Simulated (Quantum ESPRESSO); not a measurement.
# Angle-resolved view of the (001) face of LiPb (slab Li2Pb3), part 5 of 6

How far below the vacuum do the levels of the (001) face of LiPb (slab Li2Pb3) lie, and where along the normal do they sit?

Quantum ESPRESSO 7.5; DFT, PBEsol, plane waves, ultrasoft GBRV pseudopotentials, scalar-relativistic (the session's first sound run).

So far, work function, upper face (eV): step 4 (planar potential and vacuum level) 4.02.

### 6. Bands by layer (continued)

States with weight above 0.08 nearest the zero at M of the zone, within the window kept, -8.0 to 2.5 eV (levels that the program groups as degenerate share a row):

```
E (eV)  weight, total  weight, top  weight, middle
 -7.29           1.00         0.25            0.51
 -6.54           1.00         0.50            0.01
 -5.73           1.00         0.31            0.37
 -2.57           2.00         0.47            1.07
 -1.32           2.00         0.98            0.04
 -0.38           2.00         0.71            0.57
  0.21           1.00         0.38            0.24
  2.40           1.00         0.07            0.86
```

States with weight above 0.08 nearest the zero at Γ of the zone, within the window kept, -8.0 to 2.5 eV (levels that the program groups as degenerate share a row):

```
E (eV)  weight, total  weight, top  weight, middle
 -2.97           1.00         0.37            0.27
 -0.87           1.00         0.47            0.06
  1.46           1.00         0.35            0.28
  2.42           2.00         0.46            1.09
```

States with weight above 0.08 nearest the zero at X of the zone, within the window kept, -8.0 to 2.5 eV (levels that the program groups as degenerate share a row):

```csv
E (eV),"weight, total","weight, top","weight, middle"
-7.24,1.00,0.33,0.34
-3.74,1.00,0.18,0.64
-2.76,1.00,0.50,0.01
-2.35,1.00,0.38,0.23
-1.74,1.00,0.38,0.24
0.80,1.00,0.46,0.08
```

### 7. With spin–orbit coupling: self-consistent run

This step: DFT, PBEsol, plane waves, norm-conserving PseudoDojo pseudopotentials, with spin-orbit coupling (Quantum ESPRESSO 7.5).

Spin–orbit coupling splits and shifts levels of heavy atoms, so the bands are solved again with spinors.

scf.in

```
&control
  calculation = 'scf'
  prefix = 'pes'
  outdir = './tmp'
  pseudo_dir = './pp'
  tprnfor = .true.
/
&system
  ibrav = 0
  nat = 5
  ntyp = 2
  ecutwfc = 74.0
  ecutrho = 296.0
  occupations = 'smearing'
  nbnd = 66
  smearing = 'fd'
  degauss = 0.00367
  noncolin = .true.
  lspinorb = .true.
/
&electrons
  conv_thr = 3e-08
  mixing_beta = 0.3
  electron_maxstep = 120
  mixing_mode = 'local-TF'
/
ATOMIC_SPECIES
Pb 207.2000 Pb.upf
Li 6.9400 Li.upf
CELL_PARAMETERS angstrom
 3.541842850 0.000000000 0.000000000
 0.000000000 3.541842850 0.000000000
 0.000000000 0.000000000 21.083687330
ATOMIC_POSITIONS crystal
Pb 1.000000000 1.000000000 0.658668790
Li 0.500000000 0.500000000 0.575603860
Pb 1.000000000 1.000000000 0.500000000
Li 0.500000000 0.500000000 0.424396140
Pb 1.000000000 1.000000000 0.341331210
K_POINTS automatic
10 10 1 0 0 0
```

On the command line:

```
$ OMP_NUM_THREADS=1 mpirun -n 4 pw.x -nk 4 -in scf.in > scf.out
```

Output:

```text
[banner, memory and clock lines left out]
Program PWSCF v.7.5 starts

          URL

     Message from routine setup:
     using ibrav=0 with symmetry is DISCOURAGED, use correct ibrav instead

     G-vector sticks info

     bravais-lattice index     =            0
     lattice parameter (alat)  =       6.6931  a.u.
     unit-cell volume          =    1784.8501 (a.u.)^3
     number of atoms/cell      =            5
     number of atomic types    =            2
     number of electrons       =        48.00
     number of Kohn-Sham states=           66
     kinetic-energy cutoff     =      74.0000  Ry
     charge density cutoff     =     296.0000  Ry
     scf convergence threshold =      3.0E-08
     mixing beta               =       0.3000
     number of iterations used =            8  local-TF  mixing
     Exchange-correlation= PBESOL
                           (   1   4  10   8   0   0   0)
     Non magnetic calculation with spin-orbit

     celldm(1)=   6.693113  celldm(2)=   0.000000  celldm(3)=   0.000000
     celldm(4)=   0.000000  celldm(5)=   0.000000  celldm(6)=   0.000000

     crystal axes: (cart. coord. in units of alat)
               a(1) = (   1.000000   0.000000   0.000000 )
               a(2) = (   0.000000   1.000000   0.000000 )
               a(3) = (   0.000000   0.000000   5.952745 )

     reciprocal axes: (cart. coord. in units 2 pi/alat)
               b(1) = (  1.000000  0.000000  0.000000 )
               b(2) = (  0.000000  1.000000  0.000000 )
               b(3) = (  0.000000  0.000000  0.167990 )

     PseudoPot. # 1 for Pb read from file:
     ./pp/Pb.upf
     Pseudo is Norm-conserving + core correction, Zval = 14.0
     Generated using ONCVPSP code by D. R. Hamann
     Using radial grid of 1760 points, 10 beta functions with:
                l(1) =   0
                l(2) =   0
                l(3) =   1
                l(4) =   1
                l(5) =   1
                l(6) =   1
                l(7) =   2
                l(8) =   2
                l(9) =   2
               l(10) =   2

     PseudoPot. # 2 for Li read from file:
     ./pp/Li.upf
     Pseudo is Norm-conserving, Zval =  3.0
     Generated using ONCVPSP code by D. R. Hamann
     Using radial grid of 1944 points,  6 beta functions with:
                l(1) =   0
                l(2) =   0
                l(3) =   1
                l(4) =   1
                l(5) =   1
                l(6) =   1

     atomic species   valence    mass     pseudopotential
     Pb               14.00   207.20000     Pb( 1.00)
     Li                3.00     6.94000     Li( 1.00)

     16 Sym. Ops., with inversion, found

   Cartesian axes

     site n.     atom                  positions (alat units)
         1        Pb     tau(   1) = (   1.0000000   1.0000000   3.9208873  )
         2        Li     tau(   2) = (   0.5000000   0.5000000   3.4264230  )
         3        Pb     tau(   3) = (   1.0000000   1.0000000   2.9763725  )
         4        Li     tau(   4) = (   0.5000000   0.5000000   2.5263220  )
         5        Pb     tau(   5) = (   1.0000000   1.0000000   2.0318577  )

     number of k points=    21  Fermi-Dirac smearing, width (Ry)=  0.0037
                       cart. coord. in units 2pi/alat
        k(    1) = (   0.0000000   0.0000000   0.0000000), wk =   0.0100000
        k(    2) = (   0.0000000   0.1000000   0.0000000), wk =   0.0400000
        k(    3) = (   0.0000000   0.2000000   0.0000000), wk =   0.0400000
        k(    4) = (   0.0000000   0.3000000   0.0000000), wk =   0.0400000
        k(    5) = (   0.0000000   0.4000000   0.0000000), wk =   0.0400000
        k(    6) = (   0.0000000  -0.5000000   0.0000000), wk =   0.0200000
        k(    7) = (   0.1000000   0.1000000   0.0000000), wk =   0.0400000
        k(    8) = (   0.1000000   0.2000000   0.0000000), wk =   0.0800000
        k(    9) = (   0.1000000   0.3000000   0.0000000), wk =   0.0800000
        k(   10) = (   0.1000000   0.4000000   0.0000000), wk =   0.0800000
        k(   11) = (   0.1000000  -0.5000000   0.0000000), wk =   0.0400000
        k(   12) = (   0.2000000   0.2000000   0.0000000), wk =   0.0400000
        k(   13) = (   0.2000000   0.3000000   0.0000000), wk =   0.0800000
        k(   14) = (   0.2000000   0.4000000   0.0000000), wk =   0.0800000
        k(   15) = (   0.2000000  -0.5000000   0.0000000), wk =   0.0400000
        k(   16) = (   0.3000000   0.3000000   0.0000000), wk =   0.0400000
        k(   17) = (   0.3000000   0.4000000   0.0000000), wk =   0.0800000
        k(   18) = (   0.3000000  -0.5000000   0.0000000), wk =   0.0400000
        k(   19) = (   0.4000000   0.4000000   0.0000000), wk =   0.0400000
        k(   20) = (   0.4000000  -0.5000000   0.0000000), wk =   0.0400000
        k(   21) = (  -0.5000000  -0.5000000   0.0000000), wk =   0.0100000

     Dense  grid:   153435 G-vectors     FFT dimensions: (  40,  40, 225)

     Initial potential from superposition of free atoms

     starting charge      47.9836, renormalised to      48.0000

     negative rho (up, down):  7.236E-06 0.000E+00
     Starting wfcs are   62 randomized atomic wfcs +    4 random wfcs

     per-process dynamical memory:   465.6 Mb

     Self-consistent Calculation

     iteration #  1     ecut=    74.00 Ry     beta= 0.30
     Davidson diagonalization with overlap
     ethr =  1.00E-02,  avg # of iterations =  5.0

     Threshold (ethr) on eigenvalues was too large:
     Diagonalizing with lowered threshold

     Davidson diagonalization with overlap
     ethr =  6.53E-04,  avg # of iterations =  2.2

     total energy              =    -449.44698141 Ry
     estimated scf accuracy    <       0.32084097 Ry

     iteration #  2     ecut=    74.00 Ry     beta= 0.30
     Davidson diagonalization with overlap
     ethr =  6.68E-04,  avg # of iterations =  1.1

     total energy              =    -449.38987599 Ry
     estimated scf accuracy    <       0.22709340 Ry

     iteration #  3     ecut=    74.00 Ry     beta= 0.30
     Davidson diagonalization with overlap
     ethr =  4.73E-04,  avg # of iterations =  5.1

     total energy              =    -449.41530867 Ry
     estimated scf accuracy    <       0.01141502 Ry

     iteration #  4     ecut=    74.00 Ry     beta= 0.30
     Davidson diagonalization with overlap
     ethr =  2.38E-05,  avg # of iterations =  6.7

     total energy              =    -449.41514939 Ry
     estimated scf accuracy    <       0.01683416 Ry

     iteration #  5     ecut=    74.00 Ry     beta= 0.30
     Davidson diagonalization with overlap
     ethr =  2.38E-05,  avg # of iterations =  4.9

     total energy              =    -449.41532162 Ry
     estimated scf accuracy    <       0.00453603 Ry

     iteration #  6     ecut=    74.00 Ry     beta= 0.30
     Davidson diagonalization with overlap
     ethr =  9.45E-06,  avg # of iterations =  6.0

     total energy              =    -449.41468519 Ry
     estimated scf accuracy    <       0.00222227 Ry

     iteration #  7     ecut=    74.00 Ry     beta= 0.30
     Davidson diagonalization with overlap
     ethr =  4.63E-06,  avg # of iterations =  6.5

     negative rho (up, down):  2.412E-06 0.000E+00

     total energy              =    -449.41468351 Ry
     estimated scf accuracy    <       0.00093294 Ry

     iteration #  8     ecut=    74.00 Ry     beta= 0.30
     Davidson diagonalization with overlap
     ethr =  1.94E-06,  avg # of iterations =  4.4

     negative rho (up, down):  3.833E-03 0.000E+00

     total energy              =    -449.41491623 Ry
     estimated scf accuracy    <       0.00051011 Ry

     iteration #  9     ecut=    74.00 Ry     beta= 0.30
     Davidson diagonalization with overlap
     ethr =  1.06E-06,  avg # of iterations =  5.3

     negative rho (up, down):  8.731E-05 0.000E+00

     total energy              =    -449.41492431 Ry
     estimated scf accuracy    <       0.00029100 Ry

     iteration # 10     ecut=    74.00 Ry     beta= 0.30
     Davidson diagonalization with overlap
     ethr =  6.06E-07,  avg # of iterations =  6.4

     negative rho (up, down):  2.243E-04 0.000E+00

     total energy              =    -449.41497176 Ry
     estimated scf accuracy    <       0.00004195 Ry

     iteration # 11     ecut=    74.00 Ry     beta= 0.30
     Davidson diagonalization with overlap
     ethr =  8.74E-08,  avg # of iterations =  3.0

     total energy              =    -449.41497036 Ry
     estimated scf accuracy    <       0.00000859 Ry

     iteration # 12     ecut=    74.00 Ry     beta= 0.30
     Davidson diagonalization with overlap
     ethr =  1.79E-08,  avg # of iterations =  3.2

     negative rho (up, down):  1.061E-04 0.000E+00

     total energy              =    -449.41497483 Ry
     estimated scf accuracy    <       0.00000320 Ry

     iteration # 13     ecut=    74.00 Ry     beta= 0.30
     Davidson diagonalization with overlap
     ethr =  6.67E-09,  avg # of iterations =  2.0

     total energy              =    -449.41497440 Ry
     estimated scf accuracy    <       0.00000033 Ry

     iteration # 14     ecut=    74.00 Ry     beta= 0.30
     Davidson diagonalization with overlap
     ethr =  6.87E-10,  avg # of iterations =  5.0

     End of self-consistent calculation

          k = 0.0000 0.0000 0.0000 ( 19121 PWs)   bands (ev):

   -44.1001 -44.1001 -44.0979 -44.0979 -16.2566 -16.2566 -16.2402 -16.2402
   -16.1610 -16.1610 -16.1567 -16.1567 -16.1567 -16.1567 -16.1563 -16.1563
   -13.7383 -13.7383 -13.7173 -13.7173 -13.6464 -13.6464 -13.6340 -13.6340
   -13.6110 -13.6110 -13.5908 -13.5908 -13.5771 -13.5771 -13.4995 -13.4995
   -13.4891 -13.4891  -8.5272  -8.5272  -7.6246  -7.6246  -6.9124  -6.9124
    -1.2639  -1.2639   0.8190   0.8190   2.7186   2.7186   4.0032   4.0032
     4.6855   4.6855   4.8299   4.8299   5.4471   5.4471   5.5796   5.5796
     6.1345   6.1345   6.1506   6.1506   6.7565   6.7565   7.3573   7.3573
     7.6716   7.6716

          k = 0.0000 0.1000 0.0000 ( 19151 PWs)   bands (ev):

   -44.1000 -44.1000 -44.0978 -44.0978 -16.2537 -16.2537 -16.2391 -16.2391
   -16.1609 -16.1609 -16.1569 -16.1569 -16.1539 -16.1539 -16.1513 -16.1513
   -13.7321 -13.7321 -13.7143 -13.7143 -13.6435 -13.6435 -13.6278 -13.6278
   -13.6074 -13.6074 -13.5939 -13.5939 -13.5719 -13.5719 -13.5050 -13.5050
   -13.4944 -13.4944  -8.4300  -8.4300  -7.5260  -7.5260  -6.8107  -6.8107
    -1.1758  -1.1758   0.9120   0.9120   2.4921   2.4921   3.6249   3.6249
     4.1386   4.1386   4.4977   4.4977   4.7972   4.7972   5.5311   5.5311
     5.8188   5.8188   6.2309   6.2309   6.7664   6.7664   6.9869   6.9869
     8.0320   8.0320

          k = 0.0000 0.2000 0.0000 ( 19164 PWs)   bands (ev):

[...]
7.7113   7.7113

          k = 0.0000 0.3000 0.0000 ( 19176 PWs)   bands (ev):

[...]
7.5678   7.5678

          k = 0.0000 0.4000 0.0000 ( 19220 PWs)   bands (ev):

[...]
8.0163   8.0163

          k = 0.0000-0.5000 0.0000 ( 19250 PWs)   bands (ev):

[...]
8.0881   8.0881

          k = 0.1000 0.1000 0.0000 ( 19149 PWs)   bands (ev):

[...]
8.7618   8.7619

          k = 0.1000 0.2000 0.0000 ( 19152 PWs)   bands (ev):

[...]
7.8987   7.8987

          k = 0.1000 0.3000 0.0000 ( 19178 PWs)   bands (ev):

[...]
7.7957   7.7957

          k = 0.1000 0.4000 0.0000 ( 19214 PWs)   bands (ev):

[...]
7.9290   7.9290

          k = 0.1000-0.5000 0.0000 ( 19234 PWs)   bands (ev):

[...]
8.1267   8.1267

          k = 0.2000 0.2000 0.0000 ( 19125 PWs)   bands (ev):

[...]
7.7890   7.7890

          k = 0.2000 0.3000 0.0000 ( 19181 PWs)   bands (ev):

[...]
7.9770   7.9770

          k = 0.2000 0.4000 0.0000 ( 19205 PWs)   bands (ev):

[...]
8.0039   8.0040

          k = 0.2000-0.5000 0.0000 ( 19226 PWs)   bands (ev):

[...]
7.7327   7.7327

          k = 0.3000 0.3000 0.0000 ( 19185 PWs)   bands (ev):

[...]
7.4885   7.4885

          k = 0.3000 0.4000 0.0000 ( 19203 PWs)   bands (ev):

[...]
7.2903   7.2903

          k = 0.3000-0.5000 0.0000 ( 19212 PWs)   bands (ev):

[...]
6.8796   6.8796

          k = 0.4000 0.4000 0.0000 ( 19191 PWs)   bands (ev):

[...]
6.5792   6.5792

          k = 0.4000-0.5000 0.0000 ( 19178 PWs)   bands (ev):

[...]
6.4492   6.4492

          k =-0.5000-0.5000 0.0000 ( 19176 PWs)   bands (ev):

   -44.0976 -44.0976 -44.0955 -44.0955 -16.2310 -16.2310 -16.2093 -16.2093
   -16.1539 -16.1539 -16.1533 -16.1533 -16.1050 -16.1050 -16.1046 -16.1046
   -13.7514 -13.7514 -13.6749 -13.6749 -13.6281 -13.6281 -13.6222 -13.6222
   -13.5579 -13.5579 -13.5390 -13.5390 -13.5041 -13.5041 -13.4470 -13.4470
   -13.4441 -13.4441  -5.3768  -5.3768  -4.5688  -4.5688  -3.7763  -3.7763
    -1.2999  -1.2999  -0.4309  -0.4309  -0.1172  -0.1172   0.4091   0.4091
     0.9198   0.9198   1.9599   1.9599   2.4078   2.4078   4.1770   4.1770
     4.4576   4.4576   5.1856   5.1856   5.2405   5.2405   5.8632   5.8632
     6.0458   6.0458

     the Fermi energy is     1.9772 ev

!    total energy              =    -449.41497454 Ry
     estimated scf accuracy    <       0.00000001 Ry
     smearing contrib. (-TS)   =      -0.00138270 Ry
     internal energy E=F+TS    =    -449.41359184 Ry

     The total energy is F=E-TS. E is the sum of the following terms:
     one-electron contribution =   -1493.89519871 Ry
     hartree contribution      =     761.17509020 Ry
     xc contribution           =    -124.71381896 Ry
     ewald contribution        =     408.02033562 Ry

     convergence has been achieved in  14 iterations

     Forces acting on atoms (cartesian axes, Ry/au):

     atom    1 type  1   force =     0.00000000    0.00000000    0.00324927
     atom    2 type  2   force =     0.00000000    0.00000000    0.00047993
     atom    3 type  1   force =     0.00000000    0.00000000    0.00000000
     atom    4 type  2   force =     0.00000000    0.00000000   -0.00047993
     atom    5 type  1   force =     0.00000000    0.00000000   -0.00324927

     Total force =     0.004645     Total SCF correction =     0.000312

     XML data file, charge density, pseudopotentials, collected wavefunctions

                                        0.00s GPU  (     518 calls)
```

Wall time 5.3 min (4 MPI ranks of Intel Xeon Platinum 8488C (Sapphire Rapids), shared host); 21 min of CPU time.

This step gave:

```
free energy  : -6114.6022 eV
Fermi energy : 1.977 eV
```

### 8. With spin–orbit coupling: planar potential

pp.x writes the bare plus Hartree potential and average.x takes its planar mean, whose flat part in the vacuum is the vacuum level.

pp.in

```
&inputpp
  prefix = 'pes'
  outdir = './tmp'
  filplot = 'v.dat'
  plot_num = 11
/
```

average.in

```
1
v.dat
1.0
400
3
3.779
```

On the command line:

```
$ OMP_NUM_THREADS=1 pp.x -in pp.in > pp.out
$ OMP_NUM_THREADS=1 average.x < average.in > average.out
```

Output:

```text
[banner, memory and clock lines left out]
Program POST-PROC v.7.5 starts

          URL

     ./tmp/pes.save/

     IMPORTANT: XC functional enforced from input :
     Exchange-correlation= PBESOL
                           (   1   4  10   8   0   0   0)
     Any further DFT definition will be discarded
     Please, verify this is what you really want

     G-vector sticks info

     Calling punch_plot, plot_num =  11
     Writing data to file  v.dat
     Message from routine chdens:
     namelist plot not found or invalid, exiting
```

Run time: 2.7 s. Hardware: 1 MPI rank.

This step gave:

| Property | Result |
| --- | --- |
| work function, upper face | 3.860 eV |
| work function, lower face | 3.860 eV |

From the Fermi level. Planar mean, electrostatic potential against z:

```csv
z (Å),"planar mean, electrostatic potential (eV)"
0,3.86
1,3.86
2,3.86
3,3.86
4,3.85
5,3.70
6,1.85
7,-9.93
8,-3.04
9,-1.90
10,-6.43
11,-7.52
12,-1.84
13,-2.25
14,-10.5
15,1.37
16,3.66
17,3.84
18,3.86
19,3.86
20,3.86
21,3.86
```

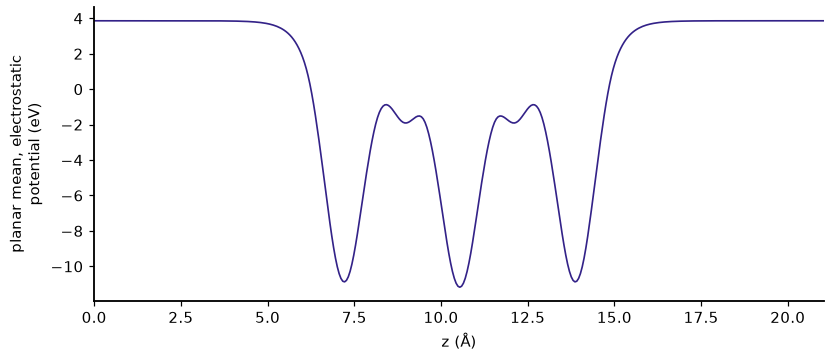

Planar mean, electrostatic potential against z.

(Part 5 of 6 ends here.)

[Logs are printed without paths, hosts, clocks, repeated set-up lines and the standing remarks that a program may print on its own settings, such as how far it seeks lower states.]

[Hosts, paths, dates, database ids (printed as entryN), source tags and the programs' standing remarks are cut or masked in the printed files.]

[Maps of the electrostatic potential energy from the unnamed code leave out the sawtooth potential of an applied field or a dipole correction, so their vacuum need not be flat; work functions include it.]
